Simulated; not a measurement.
Run report: LaGaNi₄, single-point calculation (part 1 of 3)

System: LaGaNi₄ (P-6m2, 6 atoms in the cell).
Method: DFT r2SCAN, scalar-relativistic, plane waves, PAW, spin-polarised.

The structure derives from a Materials Project entry.

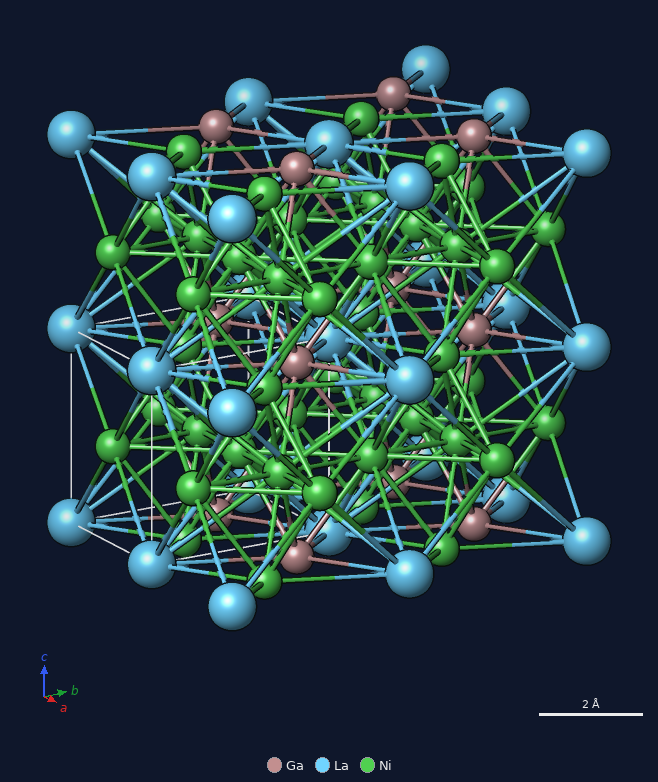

*The structure as given in the input (ball-and-stick view of the cell of the calculation, repeated 2 × 2 × 2, seen slightly off an axis). An atom can appear more than once, as a periodic image.*

Results in brief:

- outcome: converged
- space group (tolerance 0.01 Å): P-6m2 (187)
- electrons treated: 96
- free energy: −33438.3532 eV
- Fermi energy: 15.425 eV
- gap on the k-point mesh: none (metallic)
- net moment of the cell: 0.00 μB
- integrated absolute moment: 0.00 μB
- pressure: −1.12 GPa
- largest force (length of the vector): 0.006 eV/Å
- hardware: 8 threads of AMD EPYC (Zen 3), 32 GiB of memory available, shared host
- wall time: 51 s (CPU time 6.1 min)
- peak memory: 0.98 GiB

Remarks:

The electronic state found may not be the lowest one. Warnings of the run: some starting moments were not kept; the state was not tested for a lower one.

The input:
```yaml
crystal:
  lattice:
    - [5.16564782, 0.0, 0.0]
    - [-2.58282391, 4.47358224, 0.0]
    - [0.0, 0.0, 3.85199854]
  atoms:
    - { symbol: Ga, position: [0.3333333333, 0.6666666667, 0.0] }
    - { symbol: La, position: [0.0, 0.0, 0.0] }
    - { symbol: Ni, position: [0.6666666667, 0.3333333333, 0.0], spin: 0.8 }
    - { symbol: Ni, position: [0.9935383, 0.49676915, 0.5], spin: 0.8 }
    - { symbol: Ni, position: [0.50323085, 0.49676915, 0.5], spin: 0.8 }
    - { symbol: Ni, position: [0.50323085, 0.0064617, 0.5], spin: 0.8 }
basis:
  ecutwfc: 500
kpoints:
  mp_grid: { grid: [6, 6, 6] }
hamiltonian:
  xc: r2scan
scf:
  occupations: { method: gaussian, width: 0.1 }
  lower_state_search: "off"
output:
  forces: true
  stress: true
  eigenvalues: true
  populations: true
magnetization:
  spin_polarized: true
```

Command:
```bash
dft run input.yaml --threads 8 --pin off --max-ram 14336MiB --backend cpu --events-out ev --progress --plain --runs-dir out
```

Output:
```
La: projections on atomic orbitals take those of the free atom [Kr 4d10] 4f0 5s2 5p6 5d1 6s2, of charge +0.00 (hamiltonian.pseudopotentials.projection_atoms); the dataset's partial waves leave at most 1.9e-5 of an orbital's norm unspanned inside its sphere
Engine: dft, x86_64-unknown-linux-gnu
Pseudopotentials: kind: paw
Pseudopotential: Ga, paw, valence charge 13, recommended cutoff 500 eV (meta_gga), Ga.paw
Pseudopotential: La, paw, valence charge 11, recommended cutoff 500 eV (meta_gga), La.paw
Pseudopotential: Ni, paw, valence charge 18, recommended cutoff 500 eV (meta_gga), Ni.paw
Functional definition: r2SCAN
  parameter k0 = 0.174
  parameter k1 = 0.065
  parameter a1 = 4.9479
  exchange = r2scan_x(k0 = k0, k1 = k1, a1 = a1)
  correlation = r2scan_c
Crystal: 6 atoms, lattice volume = 89.016 Å³
Basis set: ecut = 500 eV, 2259 PW (Γ), exchange–correlation on 160×160×120 points (64 copies of the dense FFT grid, shifted against one another)
Bands: 60, of which v1, the nominal top of the filled ones, is band 48 counted from 1 (47 counted from 0)
Symmetry: 12 space group operations
Space group: P-6m2 (ITA 187), of the structure as read, at distance tolerance 4.5e-5 Å
Magnetic group: BNS 187.209 (UNI 1439), of the structure as read, at distance tolerance 4.5e-5 Å
k-points: 28 of 216 (time reversal used)
Non-local potential: Ga, projectors of the file, l = 0: 2, l = 1: 2, l = 2: 3, l = 3: 1
Non-local potential: La, projectors of the file, l = 0: 3, l = 1: 2, l = 2: 2, l = 3: 3
Non-local potential: Ni, projectors of the file, l = 0: 3, l = 1: 2, l = 2: 3, l = 3: 1
PAW form: soft (Blöchl's): semilocal exchange-correlation on the pseudo side does not see the compensation charge
PAW frozen core: Ga, regenerated for the run's functional (the file was generated under x = pbe(κ = 0.804, μ = 0.2195149727645171), c = pbe(β = 0.06672455060314922))
PAW frozen core: La, regenerated for the run's functional (the file was generated under x = pbe(κ = 0.804, μ = 0.2195149727645171), c = pbe(β = 0.06672455060314922))
PAW frozen core: Ni, regenerated for the run's functional (the file was generated under x = pbe(κ = 0.804, μ = 0.2195149727645171), c = pbe(β = 0.06672455060314922))
PAW one-centre angular grid: Ga, 590 points (default); XC on 160 Gauss nodes
PAW one-centre angular grid: La, 974 points (default); XC on 160 Gauss nodes
PAW one-centre angular grid: Ni, 590 points (default); XC on 160 Gauss nodes
Initial density: superposition of atomic densities (chi_scale 0.1, normalization cell, long waves kept (reshape's long-wave potential 0.00 eV rms))
Starting moments: Σ|m| = 3.2 μB on 4 of 6 sites
Initial wavefunctions: pseudopotential atomic-orbital guess
Functional: x = r2scan, c = r2scan; τ floored in thin density (d = 2e-4 eV/Å³)
iter 1 solved again at ethr=2.24e-3 eV; its pass at ethr=3.10e-3 eV (dr2=2.15e0 eV) is discarded
```
